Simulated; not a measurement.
# Rb2PtF6 (P-3m1): V_Rb, q = +1

How does the lattice of Rb2PtF6 (P-3m1) respond to V_Rb at charge +1, and which states lie at the filling edge? The model is a cell of 54 host atoms with 1 Rb taken out.

Calculated with an electronic-structure code; plane-wave PAW DFT, PBEsol; relaxation and single points of a defect supercell at fixed charge in a uniform background.

### Step 1. Set-up

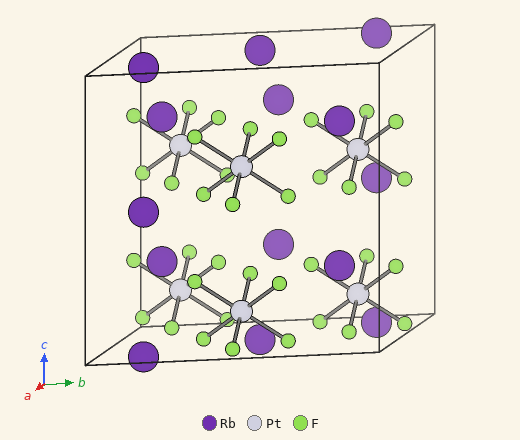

Start, viewed slightly off an axis; rubidium purple, platinum light grey, fluorine green. Some periodic images of atoms are drawn too.

The cell holds 53 atoms: 11 Rb, 6 Pt and 36 F. Its edges and angles: a = 10.302 Å, b = 10.302 Å, c = 9.618 Å, α = 90.0°, β = 90.0°, γ = 120.0°. It derives from Rb2PtF6 (space group P-3m1). Nearest the centre at fractional (0.333, 0.333, 0.358): F21 at 2.99 Å, F25 at 2.99 Å, F19 at 2.99 Å, F15 at 2.99 Å, F9 at 2.99 Å, F12 at 2.99 Å, F13 at 2.99 Å, F11 at 2.99 Å. The cell carries charge +1.

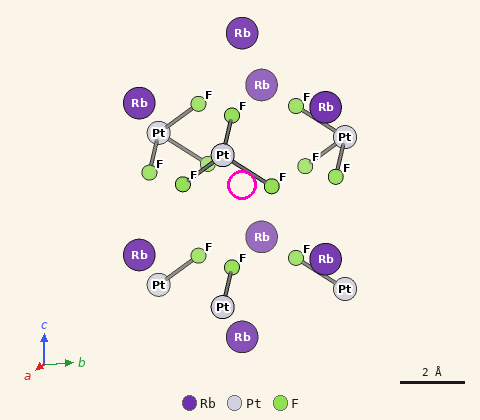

The atoms within 5 Å of the centre. A ring marks the centre wherever it is empty.

Known beforehand: the electronic dielectric constant, (2.49, 2.49, 2.36), and the static one, (6.36, 6.36, 7.24), computed on the host (DFPT, PBEsol).

The cell's shortest repeat is 9.6 Å.

### Step 2. Relaxation, PBEsol

Random displacements of about 0.05 Å break the site symmetry at the start, so that the relaxation can reach a distorted minimum if there is one. Forces are taken at one point at (¼, ¼, ¼). The cell holds 1 electron fewer than the neutral one, with a uniform background that keeps it neutral on the whole.

A first try with fixed occupations did not converge (60 cycles in all, 39 s). This run has a Fermi–Dirac width of 0.01 eV.

The input, qp1.relax_smeared/input.yaml:

```yaml
crystal:
  lattice:
    - [8.92193332, 5.15108055, 0.0]
    - [-8.92193327, 5.15108064, 0.0]
    - [0.0, 0.0, 9.61846261]
  atoms:
    - { symbol: Rb, position: [0.0, 0.66666667, 0.35756241] }
    - { symbol: Rb, position: [0.66666667, 0.0, 0.35756241] }
    - { symbol: Rb, position: [0.0, 0.33333333, 0.14243759] }
    - { symbol: Rb, position: [0.33333333, 0.0, 0.14243759] }
    - { symbol: Rb, position: [0.66666667, 0.66666667, 0.14243759] }
    - { symbol: Pt, position: [0.0, 0.0, 0.0] }
    - { symbol: Pt, position: [0.33333333, 0.66666667, 0.0] }
    - { symbol: Pt, position: [0.66666667, 0.33333333, 0.0] }
    - { symbol: F, position: [0.0, 0.15894528, 0.39040639] }
    - { symbol: F, position: [0.33333333, 0.82561195, 0.39040639] }
    - { symbol: F, position: [0.66666667, 0.49227862, 0.39040639] }
    - { symbol: F, position: [0.17438805, 0.50772138, 0.39040639] }
    - { symbol: F, position: [0.50772138, 0.17438805, 0.39040639] }
    - { symbol: F, position: [0.84105472, 0.84105472, 0.39040639] }
    - { symbol: F, position: [0.15894528, 0.0, 0.39040639] }
    - { symbol: F, position: [0.49227862, 0.66666667, 0.39040639] }
    - { symbol: F, position: [0.82561195, 0.33333333, 0.39040639] }
    - { symbol: F, position: [0.0, 0.84105472, 0.10959361] }
    - { symbol: F, position: [0.33333333, 0.50772138, 0.10959361] }
    - { symbol: F, position: [0.66666667, 0.17438805, 0.10959361] }
    - { symbol: F, position: [0.15894528, 0.15894528, 0.10959361] }
    - { symbol: F, position: [0.49227862, 0.82561195, 0.10959361] }
    - { symbol: F, position: [0.82561195, 0.49227862, 0.10959361] }
    - { symbol: F, position: [0.17438805, 0.66666667, 0.10959361] }
    - { symbol: F, position: [0.50772138, 0.33333333, 0.10959361] }
    - { symbol: F, position: [0.84105472, 0.0, 0.10959361] }
    - { symbol: Rb, position: [0.0, 0.66666667, 0.85756241] }
    - { symbol: Rb, position: [0.33333333, 0.33333333, 0.85756241] }
    - { symbol: Rb, position: [0.66666667, 0.0, 0.85756241] }
    - { symbol: Rb, position: [0.0, 0.33333333, 0.64243759] }
    - { symbol: Rb, position: [0.33333333, 0.0, 0.64243759] }
    - { symbol: Rb, position: [0.66666667, 0.66666667, 0.64243759] }
    - { symbol: Pt, position: [0.0, 0.0, 0.5] }
    - { symbol: Pt, position: [0.33333333, 0.66666667, 0.5] }
    - { symbol: Pt, position: [0.66666667, 0.33333333, 0.5] }
    - { symbol: F, position: [0.0, 0.15894528, 0.89040639] }
    - { symbol: F, position: [0.33333333, 0.82561195, 0.89040639] }
    - { symbol: F, position: [0.66666667, 0.49227862, 0.89040639] }
    - { symbol: F, position: [0.17438805, 0.50772138, 0.89040639] }
    - { symbol: F, position: [0.50772138, 0.17438805, 0.89040639] }
    - { symbol: F, position: [0.84105472, 0.84105472, 0.89040639] }
    - { symbol: F, position: [0.15894528, 0.0, 0.89040639] }
    - { symbol: F, position: [0.49227862, 0.66666667, 0.89040639] }
    - { symbol: F, position: [0.82561195, 0.33333333, 0.89040639] }
    - { symbol: F, position: [0.0, 0.84105472, 0.60959361] }
    - { symbol: F, position: [0.33333333, 0.50772138, 0.60959361] }
    - { symbol: F, position: [0.66666667, 0.17438805, 0.60959361] }
    - { symbol: F, position: [0.15894528, 0.15894528, 0.60959361] }
    - { symbol: F, position: [0.49227862, 0.82561195, 0.60959361] }
    - { symbol: F, position: [0.82561195, 0.49227862, 0.60959361] }
    - { symbol: F, position: [0.17438805, 0.66666667, 0.60959361] }
    - { symbol: F, position: [0.50772138, 0.33333333, 0.60959361] }
    - { symbol: F, position: [0.84105472, 0.0, 0.60959361] }
  host:
    repeats: [1, 1, 2]
    atoms:
      - { symbol: Rb, position: [0.0, 0.66666667, 0.71512482] }
      - { symbol: Rb, position: [0.33333333, 0.33333333, 0.71512482] }
      # ... 25 more atoms of the perfect host
total_charge: 1
basis:
  ecutwfc: 420
  xc_grid: 2
hamiltonian:
  xc: pbesol
kpoints:
  mp_grid: { grid: [1, 1, 1], shift: [0.25, 0.25, 0.25] }
scf:
  occupations: { method: fermi_dirac, width: 0.01 }
  max_iter: 60
output:
  forces: true
  charged_corrections:
    epsilon: [2.49, 2.49, 2.36]
    static_epsilon: [6.36, 6.36, 7.24]
    defect_position: [0.333333, 0.333333, 0.355488]
relax:
  f_tol: 0.02
  max_steps: 80
  random_displacement: { amplitude: 0.05, seed: 6877 }
checkpoint:
  write: "../qp1.relax_smeared.run"
  compress: false
  write_wavefunctions: true
  write_every: 100000
```

Started as:

```sh
dft run input.yaml --threads 4 --pin off --max-ram 6594MiB --backend cpu --events-out ev --progress --plain --runs-dir out
```

Numbers of over 12 decimals in the logs are rounded to 6 here.

Log:

```text
[... repeated set-up lines and file paths are left out, and long positions are rounded to six places ...]
Engine: dft, aarch64-unknown-linux-gnu
Pseudopotentials: kind: paw
Pseudopotential: Rb, paw, valence charge 9, recommended cutoff 420 eV (normal), Rb.paw
Pseudopotential: Pt, paw, valence charge 18, recommended cutoff 420 eV (normal), Pt.paw
Pseudopotential: F, paw, valence charge 7, recommended cutoff 420 eV (normal), F.paw
Functional definition: PBEsol
  exchange = pbesol_x
  correlation = pbesol_c
Crystal: 53 atoms, lattice volume = 884.083 Å³
Basis set: ecut = 420 eV, 17277 PW (Γ), exchange–correlation on 144×144×144 points (8 copies of the dense FFT grid, shifted against one another)
Bands: 282, of which v1, the nominal top of the filled ones, is band 229 counted from 1 (228 counted from 0)
Symmetry: 1 space group operations
k-points: 1
Non-local potential: Rb, projectors of the file, l = 0: 3, l = 1: 2, l = 2: 2
Non-local potential: Pt, projectors of the file, l = 0: 3, l = 1: 2, l = 2: 2, l = 3: 1
Non-local potential: F, projectors of the file, l = 0: 2, l = 1: 2, l = 2: 1
PAW form: soft (Blöchl's): semilocal exchange-correlation on the pseudo side does not see the compensation charge
PAW frozen core: Rb, regenerated for the run's functional, and the local potential with it (the file was generated under x = pbe(κ = 0.804, μ = 0.219515), c = pbe(β = 0.066725))
PAW frozen core: Pt, regenerated for the run's functional, and the local potential with it (the file was generated under x = pbe(κ = 0.804, μ = 0.219515), c = pbe(β = 0.066725))
PAW frozen core: F, regenerated for the run's functional, and the local potential with it (the file was generated under x = pbe(κ = 0.804, μ = 0.219515), c = pbe(β = 0.066725))
PAW one-centre angular grid: Rb, 110 points (default); XC on 64 Gauss nodes
PAW one-centre angular grid: Pt, 590 points (default); XC on 64 Gauss nodes
PAW one-centre angular grid: F, 110 points (default); XC on 64 Gauss nodes
Initial density: superposition of atomic densities (neutral atoms scaled as one to the charged cell's electrons: chi_scale 0, normalization atom), corrected by the library's trained network
Initial wavefunctions: pseudopotential atomic-orbital guess
Functional: x = pbesol(κ = 0.804, μ = 0.123457), c = pbesol(β = 0.046)
SCF iter   1: F=—  HF=-138519.542122 eV  |F-HF|=—  |Δ(HF+E_count)|=         —  Δρ=2.04e-2  dr2=5.96e0  ethr=1.77e-3  ⟨swp⟩=6.0  Hψ=1094  notcnv=0  defer=23
preconditioner: auto → LDOS  [insulator: Δε(μ)=0.036 eV  Ē_g=15.777 eV  σ=0.010 eV  W_gap=0.72  n_scr=216 (ndim 8)  ℏωp=25.3 eV  f_vac=0.130  D(μ)=53.68/eV (n_scr^D=550)  ε∞_Penn≈3.6  β→1.0]
SCF iter   2: F=—  HF=-138519.600835 eV  |F-HF|=—  |Δ(HF+E_count)|=   5.87e-2  Δρ=3.07e-2  dr2=1.02e1  ethr=1.30e-3  ⟨swp⟩=2.0  Hψ=334  notcnv=0  defer=43
SCF iter   3: F=—  HF=-138519.757731 eV  |F-HF|=—  |Δ(HF+E_count)|=   1.57e-1  Δρ=1.63e-2  dr2=3.75e0  ethr=1.30e-3  ⟨swp⟩=3.0  Hψ=705  notcnv=0  defer=45
SCF iter   4: F=—  HF=-138519.611407 eV  |F-HF|=—  |Δ(HF+E_count)|=   1.46e-1  Δρ=1.84e-2  dr2=5.63e0  ethr=8.19e-4  ⟨swp⟩=3.0  Hψ=700  notcnv=0  defer=43
SCF iter   5: F=—  HF=-138519.550278 eV  |F-HF|=—  |Δ(HF+E_count)|=   6.11e-2  Δρ=2.29e-2  dr2=1.00e1  ethr=8.19e-4  ⟨swp⟩=2.0  Hψ=570  notcnv=0  defer=45
SCF iter   6: F=—  HF=-138519.447376 eV  |F-HF|=—  |Δ(HF+E_count)|=   1.03e-1  Δρ=1.50e-2  dr2=4.83e0  ethr=8.19e-4  ⟨swp⟩=1.0  Hψ=234  notcnv=0  defer=45
SCF iter   7: F=—  HF=-138519.397246 eV  |F-HF|=—  |Δ(HF+E_count)|=   5.01e-2  Δρ=1.18e-2  dr2=2.31e0  ethr=8.19e-4  ⟨swp⟩=3.0  Hψ=563  notcnv=0  defer=44
SCF iter   8: F=—  HF=-138519.326130 eV  |F-HF|=—  |Δ(HF+E_count)|=   7.11e-2  Δρ=9.83e-3  dr2=1.98e0  ethr=5.04e-4  ⟨swp⟩=3.0  Hψ=239  notcnv=0  defer=44
SCF iter   9: F=—  HF=-138519.413044 eV  |F-HF|=—  |Δ(HF+E_count)|=   8.69e-2  Δρ=2.24e-2  dr2=8.42e0  ethr=4.32e-4  ⟨swp⟩=3.0  Hψ=571  notcnv=0  defer=43  recentre
SCF iter  10: F=—  HF=-138519.372145 eV  |F-HF|=—  |Δ(HF+E_count)|=   4.09e-2  Δρ=8.09e-3  dr2=1.40e0  ethr=4.32e-4  ⟨swp⟩=3.0  Hψ=700  notcnv=0  defer=47
SCF iter  11: F=—  HF=-138519.460169 eV  |F-HF|=—  |Δ(HF+E_count)|=   8.80e-2  Δρ=8.40e-3  dr2=1.32e0  ethr=3.05e-4  ⟨swp⟩=3.0  Hψ=237  notcnv=0  defer=47
SCF iter  12: F=—  HF=-138519.408737 eV  |F-HF|=—  |Δ(HF+E_count)|=   5.14e-2  Δρ=8.71e-3  dr2=1.64e0  ethr=2.88e-4  ⟨swp⟩=2.0  Hψ=329  notcnv=0  defer=48
SCF iter  13: F=—  HF=-138519.319875 eV  |F-HF|=—  |Δ(HF+E_count)|=   8.89e-2  Δρ=7.14e-3  dr2=9.47e-1  ethr=2.88e-4  ⟨swp⟩=4.0  Hψ=570  notcnv=0  defer=45
SCF iter  14: F=—  HF=-138519.289992 eV  |F-HF|=—  |Δ(HF+E_count)|=   2.99e-2  Δρ=4.99e-3  dr2=1.95e-1  ethr=2.07e-4  ⟨swp⟩=3.0  Hψ=239  notcnv=0  defer=45
SCF iter  15: F=—  HF=-138519.280535 eV  |F-HF|=—  |Δ(HF+E_count)|=   9.46e-3  Δρ=4.46e-3  dr2=4.84e-1  ethr=4.27e-5  ⟨swp⟩=8.0  Hψ=252  notcnv=0  defer=46  recentre
SCF iter  16: F=—  HF=-138519.273882 eV  |F-HF|=—  |Δ(HF+E_count)|=   6.65e-3  Δρ=3.71e-3  dr2=1.07e-1  ethr=4.27e-5  ⟨swp⟩=2.0  Hψ=328  notcnv=0  defer=46
SCF iter  17: F=—  HF=-138519.266412 eV  |F-HF|=—  |Δ(HF+E_count)|=   7.47e-3  Δρ=1.49e-3  dr2=9.94e-3  ethr=2.34e-5  ⟨swp⟩=2.0  Hψ=242  notcnv=0  defer=46
SCF iter  18: F=—  HF=-138519.267567 eV  |F-HF|=—  |Δ(HF+E_count)|=   1.15e-3  Δρ=2.70e-3  dr2=1.64e-1  ethr=2.17e-6  ⟨swp⟩=2.0  Hψ=512  notcnv=0  defer=46
SCF iter  19: F=—  HF=-138519.266180 eV  |F-HF|=—  |Δ(HF+E_count)|=   1.39e-3  Δρ=1.99e-3  dr2=8.72e-2  ethr=2.17e-6  ⟨swp⟩=4.0  Hψ=372  notcnv=0  defer=46
SCF iter  20: F=—  HF=-138519.265648 eV  |F-HF|=—  |Δ(HF+E_count)|=   5.32e-4  Δρ=1.40e-3  dr2=5.02e-2  ethr=2.17e-6  ⟨swp⟩=2.0  Hψ=283  notcnv=0  defer=46
SCF iter  21: F=—  HF=-138519.265172 eV  |F-HF|=—  |Δ(HF+E_count)|=   4.76e-4  Δρ=6.24e-4  dr2=6.93e-3  ethr=2.17e-6  ⟨swp⟩=1.0  Hψ=236  notcnv=0  defer=46
SCF iter  22: F=—  HF=-138519.265215 eV  |F-HF|=—  |Δ(HF+E_count)|=   4.22e-5  Δρ=6.98e-4  dr2=1.02e-2  ethr=1.51e-6  ⟨swp⟩=1.0  Hψ=236  notcnv=0  defer=46
SCF iter  23: F=—  HF=-138519.265110 eV  |F-HF|=—  |Δ(HF+E_count)|=   1.05e-4  Δρ=4.19e-4  dr2=3.28e-3  ethr=1.51e-6  ⟨swp⟩=1.0  Hψ=236  notcnv=0  defer=46
SCF iter  24: F=—  HF=-138519.265087 eV  |F-HF|=—  |Δ(HF+E_count)|=   2.34e-5  Δρ=2.90e-4  dr2=1.18e-3  ethr=7.17e-7  ⟨swp⟩=1.0  Hψ=236  notcnv=0  defer=46
SCF iter  25: F=—  HF=-138519.265187 eV  |F-HF|=—  |Δ(HF+E_count)|=   1.00e-4  Δρ=4.53e-4  dr2=4.36e-3  ethr=2.57e-7  ⟨swp⟩=2.0  Hψ=241  notcnv=0  defer=46  recentre
SCF iter  26: F=—  HF=-138519.265105 eV  |F-HF|=—  |Δ(HF+E_count)|=   8.20e-5  Δρ=3.53e-4  dr2=3.18e-3  ethr=2.57e-7  ⟨swp⟩=2.0  Hψ=237  notcnv=0  defer=46
[...]
SCF iter   3: F=—  HF=-138520.536581 eV  |F-HF|=—  |Δ(HF+E_count)|=   2.27e-4  Δρ=2.27e-3  dr2=4.10e-2  ethr=2.15e-6  ⟨swp⟩=2.0  Hψ=483  notcnv=0  defer=40  recentre
SCF iter   4: F=—  HF=-138520.534864 eV  |F-HF|=—  |Δ(HF+E_count)|=   1.72e-3  Δρ=6.35e-4  dr2=7.18e-3  ethr=2.15e-6  ⟨swp⟩=1.0  Hψ=242  notcnv=0  defer=40
SCF iter   5: F=—  HF=-138520.534860 eV  |F-HF|=—  |Δ(HF+E_count)|=   4.76e-6  Δρ=6.47e-4  dr2=4.37e-3  ethr=1.57e-6  ⟨swp⟩=1.0  Hψ=242  notcnv=0  defer=40
SCF iter   6: F=—  HF=-138520.534731 eV  |F-HF|=—  |Δ(HF+E_count)|=   1.28e-4  Δρ=3.67e-4  dr2=1.84e-3  ethr=9.54e-7  ⟨swp⟩=1.0  Hψ=242  notcnv=0  defer=40
SCF iter   7: F=—  HF=-138520.534641 eV  |F-HF|=—  |Δ(HF+E_count)|=   9.01e-5  Δρ=2.94e-4  dr2=1.06e-3  ethr=4.01e-7  ⟨swp⟩=1.0  Hψ=242  notcnv=0  defer=40
SCF iter   8: F=—  HF=-138520.534626 eV  |F-HF|=—  |Δ(HF+E_count)|=   1.50e-5  Δρ=2.46e-4  dr2=9.23e-4  ethr=2.31e-7  ⟨swp⟩=1.0  Hψ=242  notcnv=0  defer=40
SCF iter   9: F=—  HF=-138520.534584 eV  |F-HF|=—  |Δ(HF+E_count)|=   4.26e-5  Δρ=2.14e-4  dr2=7.38e-4  ethr=2.02e-7  ⟨swp⟩=1.0  Hψ=242  notcnv=0  defer=40
SCF iter  10: F=—  HF=-138520.534531 eV  |F-HF|=—  |Δ(HF+E_count)|=   5.26e-5  Δρ=1.29e-4  dr2=2.56e-4  ethr=1.61e-7  ⟨swp⟩=1.0  Hψ=242  notcnv=0  defer=40
SCF iter  11: F=—  HF=-138520.534516 eV  |F-HF|=—  |Δ(HF+E_count)|=   1.52e-5  Δρ=7.23e-5  dr2=1.10e-4  ethr=5.60e-8  ⟨swp⟩=1.0  Hψ=242  notcnv=0  defer=40
SCF iter  12: F=—  HF=-138520.534530 eV  |F-HF|=—  |Δ(HF+E_count)|=   1.39e-5  Δρ=5.16e-5  dr2=4.71e-5  ethr=2.41e-8  ⟨swp⟩=1.0  Hψ=242  notcnv=0  defer=40
SCF iter  13: F=—  HF=-138520.534165 eV  |F-HF|=—  |Δ(HF+E_count)|=   3.65e-4  Δρ=3.18e-5  dr2=9.07e-6  ethr=1.03e-8  ⟨swp⟩=1.0  Hψ=242  notcnv=0  defer=40
SCF iter  14: F=—  HF=-138520.534165 eV  |F-HF|=—  |Δ(HF+E_count)|=   3.15e-7  Δρ=2.40e-5  dr2=5.89e-6  ethr=1.98e-9  ⟨swp⟩=1.0  Hψ=242  notcnv=0  defer=40
SCF iter  15: F=—  HF=-138520.534165 eV  |F-HF|=—  |Δ(HF+E_count)|=   1.03e-7  Δρ=2.04e-5  dr2=4.90e-6  ethr=1.29e-9  ⟨swp⟩=1.0  Hψ=242  notcnv=0  defer=40
SCF iter  16: F=—  HF=-138520.534165 eV  |F-HF|=—  |Δ(HF+E_count)|=   1.49e-7  Δρ=2.06e-5  dr2=3.92e-6  ethr=1.07e-9  ⟨swp⟩=1.0  Hψ=242  notcnv=0  defer=40
SCF iter  17: F=—  HF=-138520.534164 eV  |F-HF|=—  |Δ(HF+E_count)|=   3.14e-7  Δρ=1.53e-5  dr2=2.25e-6  ethr=8.56e-10  ⟨swp⟩=1.0  Hψ=242  notcnv=0  defer=40
SCF iter  18: F=—  HF=-138520.534164 eV  |F-HF|=—  |Δ(HF+E_count)|=   2.57e-7  Δρ=1.05e-5  dr2=9.05e-7  ethr=4.92e-10  ⟨swp⟩=1.0  Hψ=242  notcnv=0  defer=40
SCF iter  19: F=—  HF=-138520.534164 eV  |F-HF|=—  |Δ(HF+E_count)|=   5.18e-8  Δρ=6.52e-6  dr2=4.78e-7  ethr=1.97e-10  ⟨swp⟩=1.0  Hψ=242  notcnv=0  defer=40
SCF iter  20: F=—  HF=-138520.534164 eV  |F-HF|=—  |Δ(HF+E_count)|=   1.75e-9  Δρ=4.62e-6  dr2=3.05e-7  ethr=1.04e-10  ⟨swp⟩=1.0  Hψ=242  notcnv=0  defer=40
SCF iter  21: F=—  HF=-138520.534164 eV  |F-HF|=—  |Δ(HF+E_count)|=  6.69e-10  Δρ=3.97e-6  dr2=2.31e-7  ethr=6.67e-11  ⟨swp⟩=1.0  Hψ=242  notcnv=0  defer=40
SCF iter  22: F=—  HF=-138520.534164 eV  |F-HF|=—  |Δ(HF+E_count)|=   9.60e-9  Δρ=3.32e-6  dr2=1.46e-7  ethr=5.05e-11  ⟨swp⟩=1.0  Hψ=242  notcnv=0  defer=40
SCF iter  23: F=—  HF=-138520.534164 eV  |F-HF|=—  |Δ(HF+E_count)|=   4.19e-9  Δρ=2.91e-6  dr2=1.03e-7  ethr=2.18e-11  ⟨swp⟩=3.0  Hψ=531  notcnv=0
SCF iter  24: F=-138520.534164 eV  HF=-138520.534164 eV  |F-HF|=7.58e-8  |Δ(HF+E_count)|=   5.82e-9  Δρ=2.38e-6  dr2=8.29e-8  ethr=2.18e-11  ⟨swp⟩=3.0  Hψ=530  notcnv=0
SCF 5 converged in 24 iterations: F = -138520.534164 eV  dr2 = 8.29e-8
relax step   5: F+E_penalty+E_count = -138520.53416386 eV  Δ(F+E_penalty+E_count) = -1.186e-3 eV  max|allowed force component| = 3.778e-3 eV/Å  Δτ_max = 0.0168 Å  (24 SCF iters, accepted)
NSCF: frozen V_eff on 1 k-points
the band table was solved once a step of the walk had ended and its energy, with any forces and stress, was formed, with the checks that follow a solve (1101 applications of the Hamiltonian). They found nothing against the state; [...]
SCF converged after 24 iterations
Free energy (F): -138520.534164 eV
Harris-Foulkes:  -138520.534164 eV  (|F-HF|=7.58e-8)
Internal energy: -138520.488569 eV  (E = F + TS)
E sigma→0 (E₀):  -138520.511367 eV
Entropy (-TS):   -0.045595 eV (-0.860 meV/atom)
Fermi energy:    3.577125 eV
--- Per-component energies (eV) ---
  E_band       = -4872.509580
  E_kinetic    = 13296.466461
  E_local      = -50969.641998  (includes V_loc(G=0)·N_el)
  E_nonlocal   = 5788.273584
  E_hartree    = 19219.572682
  E_xc         = -5785.619148
  E_vxc        = -6925.277765  (∫ρ·V_xc dr)
  E_paw        = -91108.820877  (= ΣΔE_a)
  E_vpaw       = -4501.531826  (= ΣTr[D̂ρ^β])
  E_aug_tail   = 0.072237  (compensation charges beyond the density's cutoff)
  E_ewald      = -28965.401710
  E_core_change = 4.610200  (= ΣΔE_core)
  E_smearing   = -0.045595  (= −TS)
  E_closure    = -0.000000  (closes the sum)
  E_deformation_potential = 12.632019  (in the stress; not in F)
  Σ components = -138520.534164   (vs F -138520.534164, Δ=0.00e0)
--- Forces (eV/Å), atoms counted from 1 ---
  atom   1  Rb    -0.00054269    -0.00043731    -0.00004753
  atom   2  Rb    -0.00019845    -0.00015044     0.00063653
  [... 6 atoms left out ...]
  atom   9  F     -0.00213353     0.00071839    -0.00141230
  [... 1 atom left out ...]
  atom  11  F     -0.00206083     0.00183640     0.00025588
  atom  12  F      0.00002946    -0.00061671     0.00089048
  atom  13  F      0.00059435    -0.00067771     0.00181294
  [... 1 atom left out ...]
  atom  15  F      0.00180700     0.00071056    -0.00096345
  atom  16  F      0.00172040     0.00250417    -0.00137876
  [... 2 atoms left out ...]
  atom  19  F      0.00036515     0.00001859    -0.00017480
  [... 1 atom left out ...]
  atom  21  F      0.00013208     0.00010497    -0.00097774
  [... 3 atoms left out ...]
  atom  25  F      0.00072674     0.00002187    -0.00052222
  [... 22 atoms left out ...]
  atom  48  F      0.00050449    -0.00079658     0.00118337
  [... 5 atoms left out ...]
  max |Σ_I F_I| component: 9.68e-6 eV/Å
--- Charged-cell corrections in eV (Makov–Payne, q = +1.000 e, ε = [6.360, 6.360, 7.240]) ---
  F (periodic)     = -138520.534164  (uncorrected; the corrections below are reported, never added to it)
  E_corr1          = +0.322786  (monopole, q²α_M/2ε̄L, of the cell on which ε is isotropic)
  F Makov-Payne    = -138520.211378  (F + E_corr1; no measured alignment; for a localised charge, not one spread in a band: unchecked)
  no potential alignment in this run, which stands beside a crystal: run the host's input off dft write-host-input, and read the two finished runs by dft place-levels (neither reads a slab, a wire or a sheet, whose cell leaves a vacuum)
--- Band table (eV) ---
  k-point 0: bands = ["-95.7408", "-95.7403", "-95.7361", "-95.6830", [... 274 left out ...] "13.9358", "14.0295", "14.0310", "14.1428"]
--- Relaxed structure (5 steps of the walk, 5 accepted, 0 SCFs on fresh bases) ---
  F+E_penalty+E_count = -138520.53416386 eV   max|allowed force component| = 3.778e-3 eV/Å
  atoms:
    - { symbol: Rb, position: [0.000500, 0.666878, 0.351099] }
    - { symbol: Rb, position: [0.667185, 9.525402097515512e-5, 0.351041] }
    [... 6 atoms left out ...]
    - { symbol: F, position: [-0.008841, 0.149347, 0.392880] }
    [... 1 atom left out ...]
    - { symbol: F, position: [0.676998, 0.492354, 0.392624] }
    - { symbol: F, position: [0.175593, 0.517929, 0.392248] }
    - { symbol: F, position: [0.518220, 0.175217, 0.392038] }
    [... 1 atom left out ...]
    - { symbol: F, position: [0.149751, -0.009182, 0.392922] }
    - { symbol: F, position: [0.492761, 0.676640, 0.392869] }
    [... 2 atoms left out ...]
    - { symbol: F, position: [0.333349, 0.515600, 0.104730] }
    [... 1 atom left out ...]
    - { symbol: F, position: [0.150921, 0.150725, 0.104975] }
    [... 3 atoms left out ...]
    - { symbol: F, position: [0.515641, 0.333228, 0.104571] }
    [... 22 atoms left out ...]
    - { symbol: F, position: [0.147121, 0.146830, 0.617391] }
    [... 5 atoms left out ...]
```

Elapsed: 2 min, on 4 threads of Arm Neoverse V2, shared host; peak memory 1.7 GiB.

(Part 1 of 2 ends here.)

[Logs are printed without paths, hosts, clocks, repeated set-up lines and the standing remarks that a program may print on its own settings, such as how far it seeks lower states.]

[Hosts, paths, dates, database ids (printed as entryN), source tags and the programs' standing remarks are cut or masked in the printed files.]

[A defect's name tells the site on which it was built; relaxed atoms can leave that site.]

[For some hosts the program warned that the k-mesh of the response run may be too coarse for force constants and the static dielectric constant; such warnings are not shown here.]
